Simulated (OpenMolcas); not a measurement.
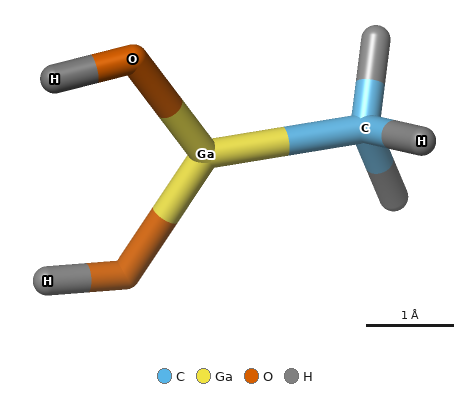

**Figure 1.** The input geometry (stick view, seen at a tilt). Sticks mark near contacts.

**CH₅GaO₂: single-point calculation**

- system: CH₅GaO₂, SMILES [CH3][Ga]([OH])[OH]
- method: B3LYP/6-31G*, RKS (OpenMolcas 26.06)

A bond length was changed on purpose from its optimised value.

## Input file
```
>>> EXPORT MOLCAS_PRINT=2

&gateway
  baslib
  $CurrDir
  coord
  9
  angstrom
  C        0.121452       0.848032      -1.263735
  Ga      -0.040348      -0.072968       0.436765
  O        0.219852      -1.840068       0.565065
  O       -0.453748       0.814232       1.936665
  H        0.259800       0.024500      -2.197900
  H        0.987252       1.512332      -1.246235
  H       -0.764648       1.457332      -1.446935
  H        0.123152      -2.207068       1.445465
  H       -0.508748       0.277032       2.728865
  basis
  6-31Gs
  group
  NoSym

&seward
  gridinput
  Grid=UltraFine
  End of Grid

&scf
  ksdft
  B3LYP
  thresholds
  1e-10 1e-07 1e-07 1e-05
  prorbitals
  0
```

Run on 1 thread of Intel Xeon @ 2.50GHz (Skylake/Cascade Lake), 96 GiB of memory available, shared host.

Command:
```bash
export MOLCAS_MEM=1860
pymolcas run.input > run.log
```

## The program's output
```
--- Start Module: gateway ---

                                              &GATEWAY

                       available to each process: 1.9 GB of memory, 1 thread

 Basis Set     1 Label: C.6-31GS
 Basis set is read from library:.
 basistype.tbl is not found

 Basis Set     2 Label: GA.6-31GS
 Basis set is read from library:.
 basistype.tbl is not found

 Basis Set     3 Label: O.6-31GS
 Basis set is read from library:.
 basistype.tbl is not found

 Basis Set     4 Label: H.6-31GS
 Basis set is read from library:.
 basistype.tbl is not found

++    Symmetry information:
      ---------------------

                    Character Table for C1

                             E
                    a        1  x, y, xy, Rz, z, xz, Ry, yz, Rx, I
--

++    Basis set information:
      ----------------------

      Basis set label: C.6-31GS.........

      Electronic valence basis set:
      ------------------
      Associated Effective Charge   6.000000 au
      Associated Actual Charge      6.000000 au
      Nuclear Model: Point charge

      Shell  nPrim  nBasis  Cartesian Spherical Contaminant
         s      10       3        X
         p       4       2        X
         d       1       1                 X

      Basis set label: GA.6-31GS.........

      Electronic valence basis set:
      ------------------
      Associated Effective Charge  31.000000 au
      Associated Actual Charge     31.000000 au
      Nuclear Model: Point charge

      Shell  nPrim  nBasis  Cartesian Spherical Contaminant
         s      22       5        X
         p      16       4        X
         d       5       3                 X

      Basis set label: O.6-31GS.........

      Electronic valence basis set:
      ------------------
      Associated Effective Charge   8.000000 au
      Associated Actual Charge      8.000000 au
      Nuclear Model: Point charge

      Shell  nPrim  nBasis  Cartesian Spherical Contaminant
         s      10       3        X
         p       4       2        X
         d       1       1                 X

      Basis set label: H.6-31GS.........

      Electronic valence basis set:
      ------------------
      Associated Effective Charge   1.000000 au
      Associated Actual Charge      1.000000 au
      Nuclear Model: Point charge

      Shell  nPrim  nBasis  Cartesian Spherical Contaminant
         s       4       2        X
--

++    Molecular structure info:
      -------------------------

                    ************************************************
                    **** Cartesian Coordinates / bohr, angstrom ****
                    ************************************************

     Center  Label                x              y              z                     x              y              z
        1      C1               0.229511       1.602548      -2.388113              0.121452       0.848032      -1.263735
        2      GA2             -0.076247      -0.137890       0.825366             -0.040348      -0.072968       0.436765
        3      O3               0.415460      -3.477225       1.067818              0.219852      -1.840068       0.565065
        4      O4              -0.857459       1.538675       3.659766             -0.453748       0.814232       1.936665
        5      H5               0.490951       0.046298      -4.153429              0.259800       0.024500      -2.197900
        6      H6               1.865636       2.857893      -2.355043              0.987252       1.512332      -1.246235
        7      H7              -1.444975       2.753958      -2.734311             -0.764648       1.457332      -1.446935
        8      H8               0.232724      -4.170754       2.731533              0.123152      -2.207068       1.445465
        9      H9              -0.961394       0.523515       5.156807             -0.508748       0.277032       2.728865

                    ***************************************
                    *    InterNuclear Distances / bohr    *
                    ***************************************

               1 C1            2 GA2           3 O3            4 O4            5 H5            6 H6
    1 C1       0.000000
    2 GA2      3.667296        0.000000
    3 O3       6.146717        3.384039        0.000000
    4 O4       6.145114        3.384522        5.787726        0.000000
    5 H5       2.367827        5.014383        6.299392        8.067926        0.000000
    6 H6       2.062496        4.781279        7.345251        6.733017        3.609573        0.000000
    7 H7       2.061432        4.786178        7.532931        6.535007        3.618443        3.333886
    8 H8       7.716334        4.471345        1.811718        5.886230        8.077928        8.828451
    9 H9       7.714168        4.470159        5.884002        1.811763        9.434911        8.358787

               7 H7            8 H8            9 H9
    7 H7       0.000000
    8 H8       8.980076        0.000000
    9 H9       8.214529        5.417013        0.000000

                    *******************************************
                    *    InterNuclear Distances / angstrom    *
                    *******************************************

               1 C1            2 GA2           3 O3            4 O4            5 H5            6 H6
    1 C1       0.000000
    2 GA2      1.940650        0.000000
    3 O3       3.252703        1.790756        0.000000
    4 O4       3.251854        1.791012        3.062733        0.000000
    5 H5       1.253000        2.653497        3.333494        4.269362        0.000000
    6 H6       1.091426        2.530144        3.886939        3.562959        1.910104        0.000000
    7 H7       1.090863        2.532737        3.986255        3.458177        1.914798        1.764216
    8 H8       4.083308        2.366134        0.958720        3.114859        4.274655        4.671815
    9 H9       4.082162        2.365506        3.113680        0.958744        4.992740        4.423280

               7 H7            8 H8            9 H9
    7 H7       0.000000
    8 H8       4.752052        0.000000
    9 H9       4.346941        2.866560        0.000000

                    **************************************
                    *    Valence Bond Angles / degree    *
                    **************************************
                          Atom centers                 Phi
                      5 H5       1 C1       6 H6       108.93
                      5 H5       1 C1       7 H7       109.37
                      6 H6       1 C1       7 H7       107.88
--

            Nuclear Potential Energy            286.98509174 au

--- Stop Module: gateway /rc=_RC_ALL_IS_WELL_ ---

--- Start Module: seward ---

                                              &SEWARD

                       available to each process: 1.9 GB of memory, 1 thread

               SEWARD will generate:
                  Multipole Moment integrals up to order  2
                  Kinetic Energy integrals
                  Nuclear Attraction integrals (point charge)
                  One-Electron Hamiltonian integrals
                  Velocity integrals
                  Orbital angular momentum around ( -0.0796  -0.1632   0.8688 )
                  Velocity quadrupole around ( -0.0796  -0.1632   0.8688 )
                  Two-Electron Repulsion integrals

                   Integrals are discarded if absolute value <: 1.00E-14
                   Integral cutoff threshold is set to       <: 1.00E-16

            Nuclear Potential Energy            286.98509174 au

      Basis set specifications :
      Symmetry species         a
      Basis functions           84

--- Stop Module: seward /rc=_RC_ALL_IS_WELL_ ---
--- Module seward spent 4 seconds ---

--- Start Module: scf ---

                                                &SCF

                       available to each process: 1.9 GB of memory, 1 thread

 ###############################################################################
 ###     Minimized-density-differences option turned off!                    ###
 ###############################################################################
++    Input section:
      --------------

      Header of the integral files:

      Cartesian coordinates in angstrom:
      -----------------------------------------------------
      No.  Label        X            Y            Z
      -----------------------------------------------------
       1   C1         0.12145200   0.84803200  -1.26373500
       2   GA2       -0.04034800  -0.07296800   0.43676500
       3   O3         0.21985200  -1.84006800   0.56506500
       4   O4        -0.45374800   0.81423200   1.93666500
       5   H5         0.25980000   0.02450000  -2.19790000
       6   H6         0.98725200   1.51233200  -1.24623500
       7   H7        -0.76464800   1.45733200  -1.44693500
       8   H8         0.12315200  -2.20706800   1.44546500
       9   H9        -0.50874800   0.27703200   2.72886500
      -----------------------------------------------------
      Nuclear repulsion energy =  286.98509174
--

++    Orbital specifications:
      -----------------------

      Symmetry species               1
                                     a
      Frozen orbitals                0
      Occupied orbitals             29
      Secondary orbitals            55
      Deleted orbitals               0
      Total number of orbitals      84
      Number of basis functions     84
--

      Molecular charge                           0.000

      Numerical integration parameters
      --------------------------------
      Radial quadrature type:                         MHL
      Size of radial grid:                            99
      Lebedev angular grid:                           41
      Angular grid pruned with the crowding factor:  1.00E+10
                                 and fading factor:  1.00E+01
      Screening threshold for integral computation:   1.00E-11
      Radial quadrature accuracy:                     1.00E-25
      Maximum batch size:                             128
      AO values are stored on disk
      The same grid will be used for all iterations.

      DFT functional specifications
      -----------------------------
      Using Libxc version: 6.2.2
      Please cite the following reference:
      S. Lehtola, C. Steigemann, M. J.T. Oliveira, and M. A.L. Marques.,  SoftwareX 7, 1–5 (2018) doi:10.1016/j.softx.2017.11.002

      * B3LYP

++    Optimization specifications:
      ----------------------------

      SCF Algorithm: Conventional
      D(i)-D(i-1) density differences are used
      Number of density matrices in core                 5
      Maximum number of NDDO SCF iterations            400
      Maximum number of HF SCF iterations              400
      Threshold for SCF energy change             1.00E-10
      Threshold for density matrix                1.00E-07
      Threshold for Fock matrix                   1.00E-07
      Threshold for linear dependence             1.00E-09
      Threshold at which DIIS is turned on        1.50E-01
      Maximum depth in the DIIS procedure                5
      Maximum depth in the BFGS Hessian update          30
      Threshold at which QNR/C2DIIS is turned on  7.50E-02
      Threshold for Norm(delta) (QNR/C2DIIS)      1.00E-05
      All orbitals punched on: SCFORB
--

      Input vectors read from INPORB
      Orbital file label: *Guess orbitals

++ Convergence information
                                   B3LYP      iterations: Energy and convergence statistics

Iter     Tot. B3LYP      One-elec.       Two-elec.     Energy      Max Dij or  Max Fij      DNorm      TNorm      AccCon     Time
         Energy          Energy          Energy        Change      Delta Norm                                                in Sec.

 The total and one-electron energies are shifted by a value of      2000. a.u.

   1  -115.780202771 -1595.959934349  1193.194639835   0.00E+00    6.68E-01*   5.07E-01*    1.07E+01   3.33E+02   None         3.
   2  -115.791273568 -1596.234468159  1193.458102848  -1.11E-02*   1.91E-01*   1.02E-01*    3.27E+00   3.33E+02   EDIIS        2.
   3  -116.128695668 -1598.752024514  1195.638237103  -3.37E-01*   1.54E-01*   4.64E-02*    1.12E+00   3.33E+02   EDIIS        2.
   4  -116.181729366 -1597.556340152  1194.389519042  -5.30E-02*   5.55E-02*   3.09E-02*    6.13E-01   3.33E+02   EDIIS        2.
   5  -116.217041480 -1597.640144911  1194.438011688  -3.53E-02*   6.40E-03*   7.05E-03*    1.72E-01   3.33E+02   c2DIIS       1.
   6  -116.220222212 -1598.157027631  1194.951713676  -3.18E-03*   1.70E-02*   5.02E-03*    4.98E-02   3.33E+02   QNRc2DIIS    1.
   7  -116.219971806 -1597.455344233  1194.250280684   2.50E-04*   1.09E-02*   6.90E-03*    7.01E-02   3.33E+02   QNRc2DIIS    1.
   8  -116.220383735 -1597.820012166  1194.614536687  -4.12E-04*   1.28E-03*   7.72E-04*    4.31E-02   3.33E+02   QNRc2DIIS    1.
   9  -116.220389649 -1597.859157236  1194.653675843  -5.91E-06*   1.39E-04*   6.40E-05*    5.20E-03   3.33E+02   QNRc2DIIS    1.
  10  -116.220389689 -1597.861488408  1194.656006975  -4.01E-08*   4.60E-05*   2.74E-05*    5.59E-04   3.33E+02   QNRc2DIIS    1.
  11  -116.220389696 -1597.860315864  1194.654834425  -6.98E-09*   1.50E-05*   3.65E-06*    1.85E-04   3.33E+02   QNRc2DIIS    1.
  12  -116.220389696 -1597.859949778  1194.654468339  -1.18E-10*   6.67E-06    3.47E-06*    6.10E-05   3.33E+02   QNRc2DIIS    1.
  13  -116.220389696 -1597.860281620  1194.654800180  -9.32E-11    1.66E-06    7.82E-07*    2.36E-05   3.33E+02   QNRc2DIIS    1.
  14  -116.220389696 -1597.860203264  1194.654721825  -1.09E-11    2.47E-07    5.03E-08     6.86E-06   3.33E+02   QNRc2DIIS    1.

       Convergence after  14 Iterations
--

 *****************************************************************************************************************************
 *                                             SCF/KS-DFT Program, Final results                                             *
 *                                                       Final Results                                                       *
 *****************************************************************************************************************************

::    Total KS-DFT energy                           -2116.2203896959
      One-electron energy                           -3597.8602032643
      Two-electron energy                            1194.6547218247
      Nuclear repulsion energy                        286.9850917436
      Kinetic energy (interpolated)                  2111.6959416306
      Virial theorem                                    1.0021425661
      Total spin, S(S+1)                                0.0000000000
      Total spin, S                                     0.0000000000
      Max non-diagonal density matrix element           0.0000001214
      Max non-diagonal Fock matrix element              0.0000000156

      No orbitals printed

++    Molecular charges:
      ------------------

      Mulliken charges per centre
      ---------------------------

                C1      GA2     O3      O4      H5      H6      H7      H8      H9
      Total    6.5103 30.4058  8.7150  8.7160  0.8460  0.8147  0.8134  0.5897  0.5891

      N-E     -0.5103  0.5942 -0.7150 -0.7160  0.1540  0.1853  0.1866  0.4103  0.4109

      Total electronic charge=   58.000000

      Total            charge=   -0.000000
--

++    Molecular properties:
      ---------------------

      Charge (e):
                      =   -0.0000
      Dipole Moment (debye):
      Origin of the operator (angstrom)=   -0.0421   -0.0864    0.4598
                   X= -6.4876E-02               Y= -3.0756E-01               Z=  7.8085E-01           Total=  8.4174E-01
      Quadrupole Moment (debye*angstrom):
      Origin of the operator (angstrom)=   -0.0421   -0.0864    0.4598
                  XX= -3.3648E+01              XY=  1.9997E+00              XZ=  4.0716E-01              YY= -3.8256E+01
                  YZ= -6.5444E+00              ZZ= -2.9735E+01
      In traceless form (debye*angstrom)
                  XX=  3.4740E-01              XY=  2.9996E+00              XZ=  6.1074E-01              YY= -6.5645E+00
                  YZ= -9.8165E+00              ZZ=  6.2171E+00
--

--- Stop Module: scf /rc=_RC_ALL_IS_WELL_ ---
--- Module scf spent 27 seconds ---

.##################.
.# Happy landing! #.
.##################.

    Timing: Wall=31.42 User=27.04 System=4.36
```

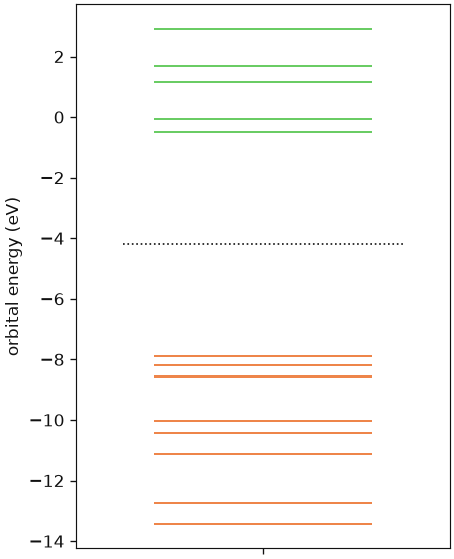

**Figure 2.** Orbital energies near the frontier; the dotted line parts filled from empty levels, and levels within 0.02 eV of each other stand side by side. Highest filled −7.88 eV, lowest empty −0.50 eV, 7.38 eV apart.

## Summary

```json
{"quantity": "outcome", "value": "converged"}
{"quantity": "total energy", "value": "−2116.220390 hartree"}
{"quantity": "basis functions", "value": "84"}
{"quantity": "HOMO", "value": "−7.88 eV"}
{"quantity": "LUMO", "value": "−0.50 eV"}
{"quantity": "dipole moment", "value": "0.84 debye"}
{"quantity": "wall time", "value": "32 s"}
{"quantity": "peak memory", "value": "0.47 GiB"}
```
